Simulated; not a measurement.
# Heat capacity of Rb from its phonons

Rb (space group Im3̄m, No. 229), a = 5.568 Å. The phonons behind the curve were computed with PBEsol by density-functional perturbation theory on 4 × 4 × 4 wavevectors (a plane-wave cutoff of 420 eV and 16 × 16 × 16 k-points), at the computed lattice constants.

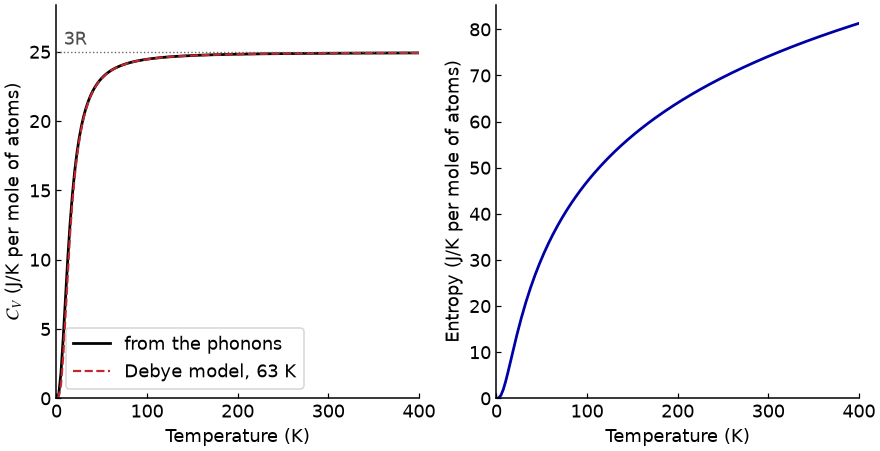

At 300 K the heat capacity is 24.9 J/K per mole of atoms, 100 % of the classical 3R = 24.9. It passes half of the classical value at 15 K. The highest phonon frequency is 50 cm⁻¹, which corresponds to 72 K: far below that temperature the stiffest modes are hardly excited. The dashed line is a Debye model with 63 K, taken from the second moment of the spectrum. It departs most near 8 K, where it is 1.3 J/K lower than the sum over the computed modes. The vibrational entropy at 300 K is 74.2 J/K per mole of atoms. All of this is harmonic, at constant volume.

Measured cost: 2.3 min on 4 threads of Intel Xeon Platinum 8559C (Emerald Rapids), shared host (DFPT phonons, PBEsol, Rb, 1 atom, k-mesh 16×16×16, cutoff 420 eV, q-mesh 4×4×4).
